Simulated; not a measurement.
# Dielectric function and optical constants of SrO

Wanted: where SrO starts to absorb, how strongly, and its refractive index. The cell comes from an older database entry, whose edges can differ from later determinations, mostly by under a per cent.

Method: DFT, PBE, plane-wave PAW, default files, scalar-relativistic, independent-particle optical response without local fields.

The database entry behind the starting cell differs from later determinations by our own check (about 0.5 % short), so it need not match the best structure at ambient conditions.

**1. The structure**

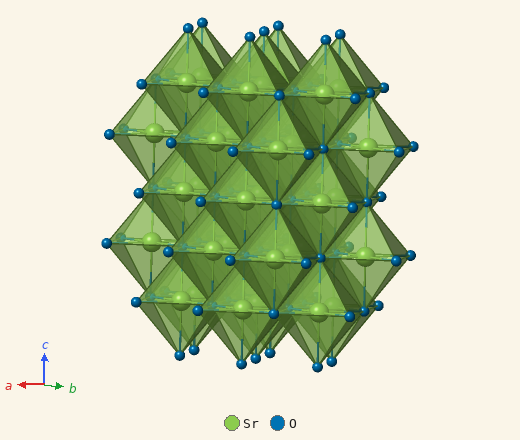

The starting structure, seen from a free direction (strontium green, oxygen blue). 1×2×2 cells are drawn. This picture shows the conventional cell, with its axes. Some periodic images of atoms are drawn too.

Coordinates:

```cif
data_structure
_symmetry_space_group_name_H-M 'Fm-3m'
_symmetry_Int_Tables_number 225
_cell_length_a 5.1326
_cell_length_b 5.1326
_cell_length_c 5.1326
_cell_angle_alpha 90.000
_cell_angle_beta 90.000
_cell_angle_gamma 90.000
_cell_volume 135.21
loop_
_atom_site_label
_atom_site_type_symbol
_atom_site_symmetry_multiplicity
_atom_site_Wyckoff_symbol
_atom_site_fract_x
_atom_site_fract_y
_atom_site_fract_z
_atom_site_occupancy
Sr1 Sr 4 b 0.50000 0.00000 0.00000 1
O1 O 4 a 0.00000 0.00000 0.00000 1
```

**2. Ground state and bands**

The self-consistent density comes first; it also tells whether there is a gap, which decides the occupations and the need for a Drude term.

This step: DFT, PBE, plane-wave PAW, default files, scalar-relativistic, ground state.

File input.yaml:

```yaml
crystal:
  lattice:
    - [0.0, 2.5663, 2.5663]
    - [2.5663, 0.0, 2.5663]
    - [2.5663, 2.5663, 0.0]
  atoms:
    - { symbol: Sr, position: [0.5, 0.5, 0.5] }
    - { symbol: O, position: [0.0, 0.0, 0.0] }
kpoints:
  mp_grid: { grid: [8, 8, 8] }
  band_path:
    path:
      - [[0.0, 0.0, 0.0], [0.5, 0.0, 0.5], [0.5, 0.25, 0.75], [0.375, 0.375, 0.75], [0.0, 0.0, 0.0], [0.5, 0.5, 0.5], [0.625, 0.25, 0.625], [0.5, 0.25, 0.75], [0.5, 0.5, 0.5], [0.375, 0.375, 0.75]]
      - [[0.625, 0.25, 0.625], [0.5, 0.0, 0.5]]
    npoints: 6
scf:
  occupations: { method: fermi_dirac, width: 0.05 }
  n_extra_bands: 6
hamiltonian:
  xc: pbe
  pseudopotentials: { kind: paw }
output:
  forces: true
  stress: true
  populations: true
  write_bands: true
  write_density: true
  write_potential: true
  elf: true
  volumetric_format: npy
```

The run is started by

```
dft run input.yaml --threads 4 --pin off --max-ram 8192MiB --backend cpu --events-out ev --progress --plain --runs-dir out
```

Numbers of over 12 decimals in the logs are rounded to 6 here.

Output:

```text
scf.n_extra_bands = 6 over 8 filled bands (N_el = 16.0): the run solves 14 bands
Engine: dft, aarch64-unknown-linux-gnu
Pseudopotentials: kind: paw
Pseudopotential: Sr, paw, valence charge 10, recommended cutoff 420 eV (normal), Sr.paw
Pseudopotential: O, paw, valence charge 6, recommended cutoff 420 eV (normal), O.paw
Functional definition: PBE
  parameter kappa = 0.804
  parameter beta = 0.066725
  exchange = pbe_x(kappa = kappa, mu = beta*pi^2/3)
  correlation = pbe_c(beta = beta)
Crystal: 2 atoms, lattice volume = 33.803 Å³
Basis set: ecut = 420 eV, 645 PW (Γ), exchange–correlation on 50×50×50 points (8 copies of the dense FFT grid, shifted against one another)
Bands: 14, of which v1, the nominal top of the filled ones, is band 8 counted from 1 (7 counted from 0)
Symmetry: 48 space group operations
Space group: Fm-3m (ITA 225), of the structure as read, at distance tolerance 3.2e-5 Å
k-points: 29 of 512
Non-local potential: Sr, projectors of the file, l = 0: 3, l = 1: 2, l = 2: 2
Non-local potential: O, projectors of the file, l = 0: 2, l = 1: 2, l = 2: 1
PAW form: soft (Blöchl's): semilocal exchange-correlation on the pseudo side does not see the compensation charge
PAW one-centre angular grid: Sr, 110 points (default); XC on 64 Gauss nodes
PAW one-centre angular grid: O, 110 points (default); XC on 64 Gauss nodes
Initial density: superposition of atomic densities (neutral atoms: chi_scale 0, normalization atom), corrected by the library's trained network
Initial wavefunctions: pseudopotential atomic-orbital guess
Functional: x = pbe(κ = 0.804, μ = 0.219515), c = pbe(β = 0.066725)
SCF iter   1: F=—  HF=-4114.615485 eV  |F-HF|=—  |Δ(HF+E_count)|=         —  Δρ=3.86e-4  dr2=1.53e-5  ethr=1.77e-3  ⟨swp⟩=8.9  Hψ=3110  notcnv=0  defer=5
preconditioner: auto → none  [insulator: Δε(μ)=3.301 eV  Ē_g=17.448 eV  σ=0.050 eV  W_gap=1.00  n_scr=8 (ndim 8)  ℏωp=23.9 eV  f_vac=0.000  D(μ)=0.00/eV (n_scr^D=0)  ε∞_Penn≈2.9]
SCF iter   2: F=—  HF=-4114.616191 eV  |F-HF|=—  |Δ(HF+E_count)|=   7.06e-4  Δρ=3.52e-4  dr2=4.09e-5  ethr=9.55e-8  ⟨swp⟩=4.1  Hψ=1179  notcnv=0  defer=10
SCF iter   3: F=—  HF=-4114.616225 eV  |F-HF|=—  |Δ(HF+E_count)|=   3.39e-5  Δρ=1.56e-4  dr2=6.35e-6  ethr=9.55e-8  ⟨swp⟩=2.0  Hψ=444  notcnv=0  defer=10
SCF iter   4: F=—  HF=-4114.616244 eV  |F-HF|=—  |Δ(HF+E_count)|=   1.93e-5  Δρ=3.25e-5  dr2=2.68e-7  ethr=3.97e-8  ⟨swp⟩=2.0  Hψ=444  notcnv=0  defer=10
iter 5 did not close the SCF: its close was put off for the readings that it lacked (scf_convergence_deferred on its scf_iter line)
SCF iter   5: F=-4114.616244 eV  HF=-4114.616245 eV  |F-HF|=8.08e-8  |Δ(HF+E_count)|=   1.36e-7  Δρ=1.56e-5  dr2=9.35e-8  ethr=1.68e-9  ⟨swp⟩=2.1  Hψ=451  notcnv=0  defer=10
SCF iter   6: F=-4114.616245 eV  HF=-4114.616245 eV  |F-HF|=1.05e-8  |Δ(HF+E_count)|=   1.81e-8  Δρ=5.73e-6  dr2=1.19e-8  ethr=5.84e-10  ⟨swp⟩=11.3  Hψ=2713  notcnv=0
SCF 1 converged in 6 iterations: F = -4114.616245 eV  dr2 = 1.19e-8
  greatest PAW one-centre occupation: 0.987 electrons in one spin orbital (limit 2), on the Sr atom at site 0 (counted from 0), in its partial waves of l = 0
NSCF: frozen V_eff on 62 k-points
SCF converged after 6 iterations
Free energy (F): -4114.616245 eV
Harris-Foulkes:  -4114.616245 eV  (|F-HF|=1.05e-8)
Internal energy: -4114.616245 eV  (E = F + TS)
E sigma→0 (E₀):  -4114.616245 eV
Fermi energy:    9.686131 eV
--- Per-component energies (eV) ---
  E_band       = -56.765781
  E_kinetic    = 423.487391
  E_local      = -861.438141  (includes V_loc(G=0)·N_el)
  E_nonlocal   = 250.221353
  E_hartree    = 233.145401
  E_xc         = -249.540607
  E_vxc        = -259.392020  (∫ρ·V_xc dr)
  E_paw        = -2852.376837  (= ΣΔE_a)
  E_vpaw       = -75.935884  (= ΣTr[D̂ρ^β])
  E_aug_tail   = 0.002416  (compensation charges beyond the density's cutoff)
  E_ewald      = -1058.117221
  E_smearing   = -0.000000  (= −TS)
  E_closure    = 0.000000  (closes the sum)
  Σ components = -4114.616245   (vs F -4114.616245, Δ=0.00e0)
--- Forces (eV/Å), atoms counted from 1 ---
  atom   1  Sr     0.00000000    -0.00000000    -0.00000000
  atom   2  O     -0.00000000     0.00000000     0.00000000
  max |Σ_I F_I| component: 1.15e-29 eV/Å
--- Stress (GPa, compression-positive) ---
        3.324748      -0.000000       0.000000
       -0.000000       3.324748      -0.000000
       -0.000000      -0.000000       3.324748
  P = ⅓ Tr σ = 3.3247 GPa (33.247 kbar)
--- Band table (eV; the first three rows and the last of 29) ---
  k-point 0: bands = [... 4 lower, -5.9221, 7.9974, 7.9974, 7.9974, 12.0453, 14.2710, 14.2710, 14.2710, ... 2 higher]
  k-point 1: bands = [... 4 lower, -5.6161, 7.5495, 7.8038, 7.8038, 12.7430, 14.1099, 14.5749, 14.5749, ... 2 higher]
  k-point 2: bands = [... 4 lower, -5.1696, 6.7317, 7.3849, 7.3849, 14.0302, 14.2868, 15.4028, 15.4028, ... 2 higher]
  k-point 28: bands = [... 4 lower, -5.3597, 6.8828, 7.5888, 7.5888, 14.0586, 14.0586, 16.7053, 19.2097, ... 2 higher]
--- Löwdin populations: 2 sites ---
  site symbol       q [e]
     0     Sr      8.3497
     1      O      7.3453
  spilling = 0.019062 (of n_electrons = 16.000000)
```

Run time: 0.51 s. Hardware: 4 threads of Arm Neoverse V2, shared host; peak memory 0.28 GiB.

Numbers from this step:

- free energy: -4114.6162 eV
- Fermi energy: 9.686 eV
- gap by band count: 3.311 eV
- electrons: 16
- symmetry operations: 48
- pressure: 3.325 GPa
- gap on the k-mesh: 3.311 eV
- volume: 33.80 Å³
- gap on the path: 3.311 eV
- least direct gap on the path: 3.384 eV

There is a gap, 3.31 eV on the path, so no carriers' term is needed. The cell is left with a pressure of 3.3 GPa, as it stands unrelaxed at this level.

The electronic bands at the labelled points (eV, zero at the Fermi level; v1 is the highest filled band, c1 the lowest empty one):

```tsv
point	v3	v2	v1	c1	c2	c3	c4
Γ	-1.69	-1.69	-1.69	2.36	4.58	4.58	4.58
X	-2.08	-1.76	-1.76	1.62	6.20	8.58	8.69
W	-2.80	-2.10	-2.10	4.37	4.37	7.02	9.52
K	-2.62	-2.25	-2.13	3.13	6.26	7.14	8.54
Γ	-1.69	-1.69	-1.69	2.36	4.58	4.58	4.58
L	-3.84	-2.81	-2.81	4.92	6.78	7.24	7.24
U	-2.62	-2.25	-2.13	3.13	6.26	7.14	8.54
W	-2.80	-2.10	-2.10	4.37	4.37	7.02	9.52
L	-3.84	-2.81	-2.81	4.92	6.78	7.24	7.24
K	-2.62	-2.25	-2.13	3.13	6.26	7.14	8.54
jump to U	-2.62	-2.25	-2.13	3.13	6.26	7.14	8.54
X	-2.08	-1.76	-1.76	1.62	6.20	8.58	8.69
```

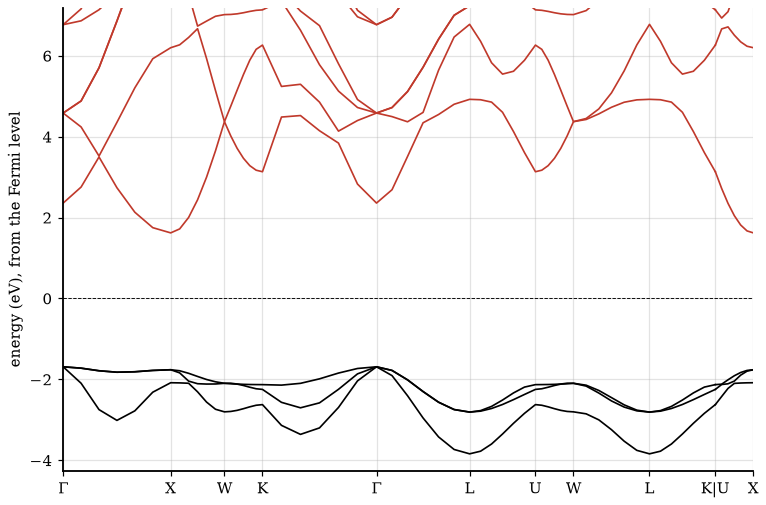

Electronic bands along the path; lines of filled and empty bands in two colours.

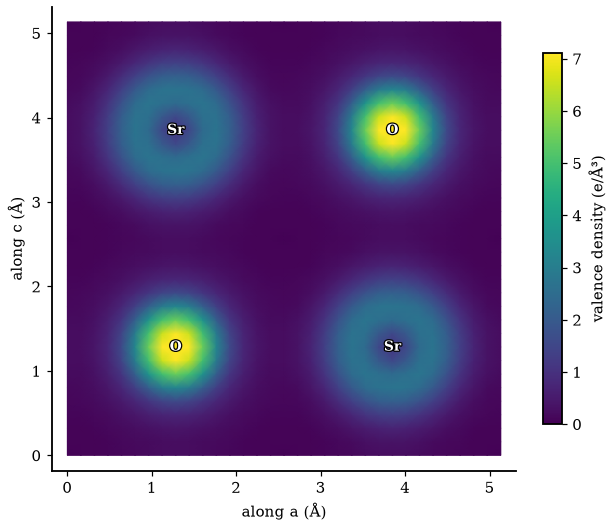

Valence density in the ac plane of the conventional cell at fractional y = 0.000, with atoms of Sr and O within 0.2 Å of it. It is the smooth field of the valence electrons, not physical close to the nuclei. The map starts off the cell's origin, so that atoms lie inside it.

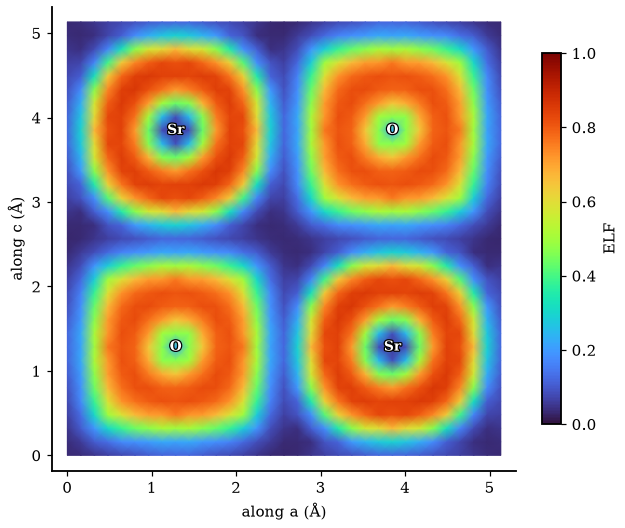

ELF in the ac plane of the conventional cell at fractional y = 0.000, with atoms of Sr and O within 0.2 Å of it. It is the smooth field of the valence electrons, not physical close to the nuclei. The map starts off the cell's origin, so that atoms lie inside it.

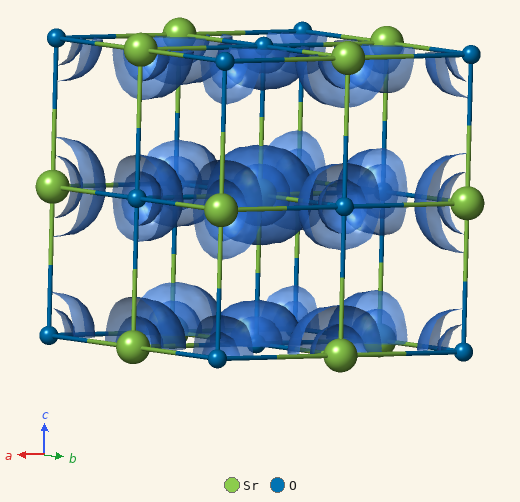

Surface of ELF = 0.78.

**3. Spectrum**

With the density converged, the vertical transitions are summed over the zone.

This step: DFT, PBE, plane-wave PAW, default files, scalar-relativistic, independent-particle optical response without local fields.

input.yaml, the sections that differ from step 2:

```yaml
kpoints:
  mp_grid: { grid: [8, 8, 8] }
scf:
  occupations: { method: fixed }
output:
  optics:
    e_range: [0, 22]
    de: 0.05
    sigma: 0.15
    nscf_kmesh: { grid: [12, 12, 12] }
    bands: { spectra_wanted_up_to: 22 }
# crystal, hamiltonian: as in step 2
```

Output:

```text
[...]
Crystal: 2 atoms, lattice volume = 33.803 Å³
Basis set: ecut = 420 eV, 645 PW (Γ)
Bands: 12, of which v1, the nominal top of the filled ones, is band 8 counted from 1 (7 counted from 0)
Symmetry: 48 space group operations
[...]
k-points: 29 of 512
[...]
SCF iter   1: F=—  HF=-4114.615871 eV  |F-HF|=—  |Δ(HF+E_count)|=         —  Δρ=3.72e-4  dr2=1.14e-5  ethr=1.77e-3  ⟨swp⟩=6.0  Hψ=2235  notcnv=0  defer=49
[...]
SCF iter   9: F=-4114.616259 eV  HF=-4114.616259 eV  |F-HF|=2.73e-12  |Δ(HF+E_count)|=  9.37e-11  Δρ=1.43e-7  dr2=5.97e-12  ethr=1.00e-12  ⟨swp⟩=4.7  Hψ=1810  notcnv=0
SCF 1 converged in 9 iterations: F = -4114.616259 eV  dr2 = 5.97e-12
[...]
NSCF: frozen V_eff on 72 k-points
[...]
output.optics: what the bands over the 29 summed would add to eps1, eps2 and the energy-loss function is held between a lower and an upper bound (5 Lanczos steps). eps1, eps2 and their loss function (loss_summed_bands) are given on every row as the summed bands alone make them. Along an axis, on a row where the two bounds hold the loss function to about 1 % of the greater of itself and 0.5 % of |1/eps|, its cell (loss_completed) is given, with the completed eps1 and eps2 that it is formed of (a cell that is left empty reads nan in the table and null in the record). The two bounds hold it so along every axis on all 441 rows up to 22.000 eV. [rest of the remark cut]
SCF converged after 9 iterations
Free energy (F): -4114.616259 eV
[...]
Internal energy: -4114.616259 eV  (E = F + TS)
E sigma→0 (E₀):  -4114.616259 eV
Fermi energy:    7.997521 eV
[...]
--- Band table (eV; the first three rows and the last of 29) ---
  k-point 0: bands = [... 4 lower, -5.9222, 7.9975, 7.9975, 7.9975, 12.0453, 14.2710, 14.2710, 14.2710]
  k-point 1: bands = [... 4 lower, -5.6161, 7.5496, 7.8039, 7.8039, 12.7430, 14.1099, 14.5749, 14.5749]
  k-point 2: bands = [... 4 lower, -5.1696, 6.7318, 7.3850, 7.3850, 14.0303, 14.2868, 15.4028, 15.4028]
  k-point 28: bands = [... 4 lower, -5.3597, 6.8829, 7.5890, 7.5890, 14.0586, 14.0586, 16.7053, 19.2097]
```

It took 3.2 s on 4 threads; peak memory 0.55 GiB.

Numbers from this step:

* electronic dielectric constant ε∞, mean over x, y and z (by symmetry where fewer were run): 3.946
* absorption onset, first axis (α over 10⁴ cm⁻¹, or the direct gap if that lies higher): 3.384 eV
* main peak of Im epsilon, first axis: 9.360 eV
* centre of weight of the strongest loss peak in the window: 12.25 eV
* photocurrent from vertical transitions in a film 500 nm thick on a perfect mirror (two passes), AM1.5G, no front reflection, all carriers collected: 0.6220 mA/cm²
* least direct gap on the mesh: 3.384 eV
* bands summed: 29
* spectra valid up to: 31.53 eV
* program's estimate of the k-sum error in Im epsilon: 0.16 %
* electrons in the f-sum: 12.41

The Im ε, any direction has structure finer than the step of the table below, so its rows give means over 1 eV, whole bins alone (the curve runs from 0 to 22 eV). Peaks (eV: height): 7.5: 3.93, 9.3: 6.15, 13.4: 2.15, 21.4: 2.34.

Im ε, any direction against photon energy; means over each step:

```tsv
photon energy (eV)	Im ε, any direction
2	0
3	0.0681
4	1.29
5	2.17
6	2.73
7	3.30
8	3.65
9	4.07
10	4.00
11	2.48
12	1.18
13	0.928
14	1.45
15	0.792
16	0.385
17	0.902
18	1.34
19	1.82
20	1.63
21	1.91
```

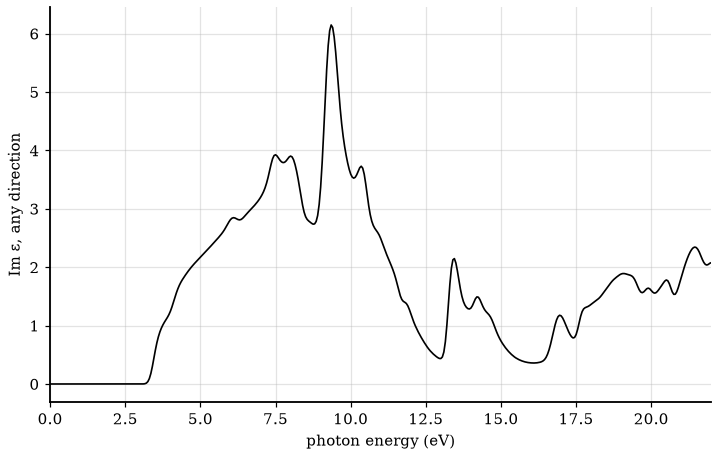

Im ε, any direction against photon energy.

Table of Re ε, any direction by photon energy:

```tsv
photon energy (eV)	Re ε, any direction
0	3.95
2	4.20
4	5.36
6	4.33
8	2.68
10	0.328
12	-0.0547
14	0.958
16	1.42
18	2.07
20	1.49
22	1.25
```

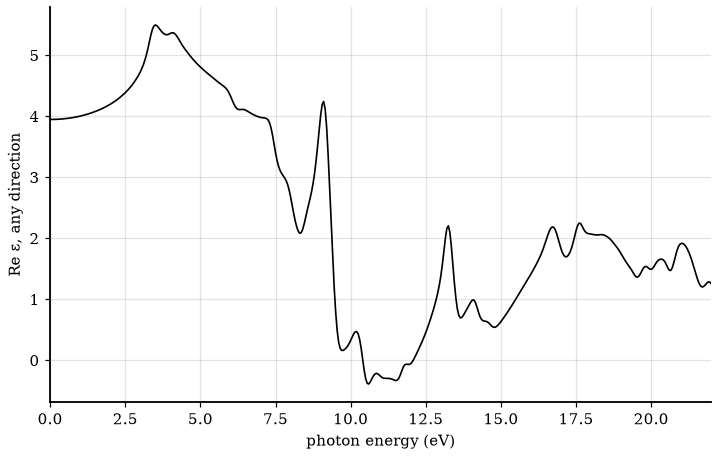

Re ε, any direction against photon energy.

Values under 1 per cm are given as 1. The absorption coefficient, any direction by photon energy:

```tsv
photon energy (eV)	absorption coefficient, any direction (1/cm)
0.00	1
2.00	1
4.00	1.1e5
6.00	3.9e5
8.00	8.2e5
10.00	1.3e6
12.00	9.7e5
14.00	8.1e5
16.00	2.4e5
18.00	8.3e5
20.00	1.2e6
22.00	1.7e6
```

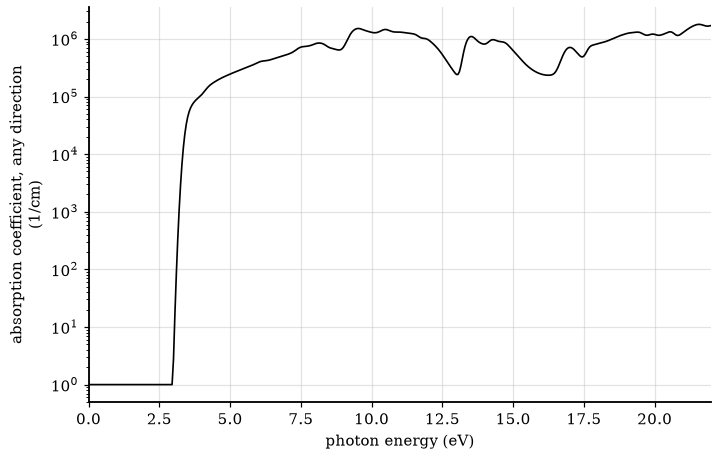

Absorption coefficient, any direction against photon energy.

The refractive index n and extinction k by photon energy:

```tsv
photon energy (eV)	n	k
0	1.99	0
2	2.05	0
4	2.33	0.267
6	2.18	0.646
8	1.92	1.01
10	1.40	1.28
12	0.758	0.794
14	1.13	0.573
16	1.20	0.151
18	1.51	0.452
20	1.36	0.591
22	1.36	0.766
```

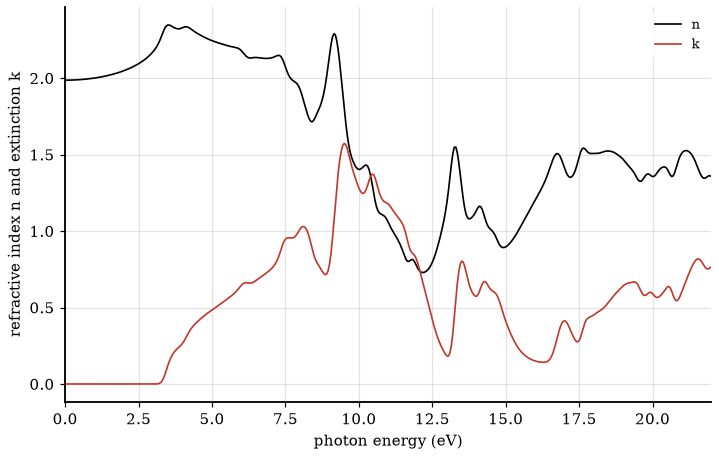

Refractive index n and extinction k, plotted against photon energy.

The reflectivity at normal incidence, any direction has structure finer than the step of the table below, so its rows give means over 1 eV, whole bins alone (the curve runs from 0 to 22 eV). Peaks (eV: height): 7.5: 19.8, 9.5: 30.2, 10.6: 27.9, 13.5: 12.4, 21.5: 12.9.

The reflectivity at normal incidence, any direction by photon energy; means over each step:

```tsv
photon energy (eV)	reflectivity at normal incidence, any direction (%)
1	11.1
2	11.9
3	14.0
4	16.5
5	16.6
6	16.9
7	18.1
8	18.6
9	20.5
10	26.2
11	25.1
12	16.8
13	4.90
14	9.07
15	4.96
16	1.57
17	4.85
18	7.13
19	9.39
20	8.22
21	9.93
```

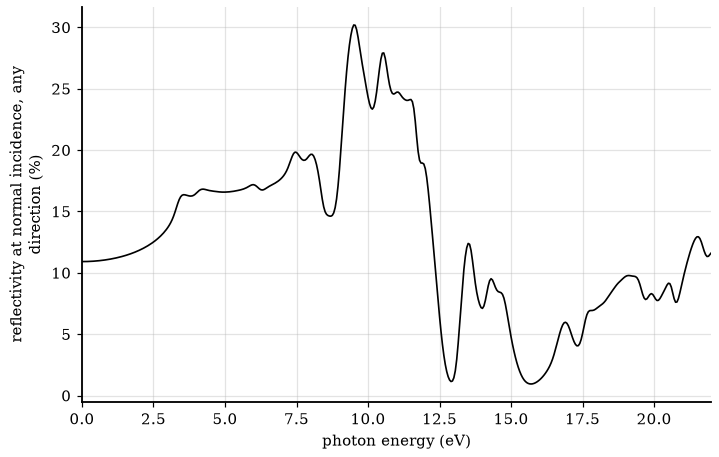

Reflectivity at normal incidence, any direction against photon energy.

From ε follow the optical constants at some laser and lamp lines:

```tsv
wavelength (nm)	n	k	R (%)	1/α
1064	2.01	0.000	11.2	over 1 mm
800	2.02	0.000	11.4	over 1 mm
633	2.05	0.000	11.8	over 1 mm
532	2.08	0.000	12.2	over 1 mm
450	2.13	0.000	13.0	over 1 mm
308	2.33	0.275	16.5	89 nm
248	2.24	0.484	16.6	41 nm
```

Rows near the edge hang on the gap, which this functional as a rule makes too small, and phonon-assisted absorption is left out.

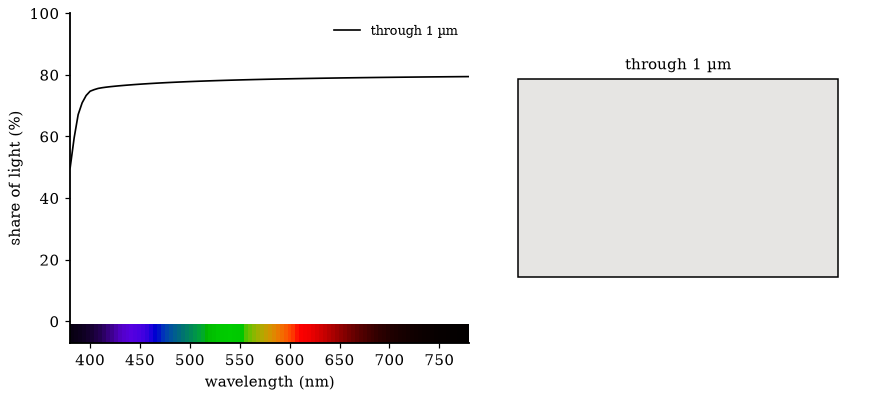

Light through 1 µm across the visible range, with the colour that it makes of daylight (sRGB).

A film 1 µm thick would pass 78 % of daylight and look colourless in transmission (x = 0.315, y = 0.331).

The f-sum over the summed bands holds 12.4 of the cell's 16 electrons outside the frozen cores, 10 of which lie in bands more than 12 eV below the Fermi level, whose transitions come at higher energies. Up to 22 eV the strength has a mean oscillator energy of 10.3 eV, and these transitions give 87 % of ε∞ − 1 along x; the rest comes from higher ones.

(Part 1 of 2 ends here.)

[Logs are printed without paths, hosts, clocks, repeated set-up lines and the standing remarks that a program may print on its own settings, such as how far it seeks lower states.]

[Hosts, paths, dates, database ids (printed as entryN), source tags and the programs' standing remarks are cut or masked in the printed files.]
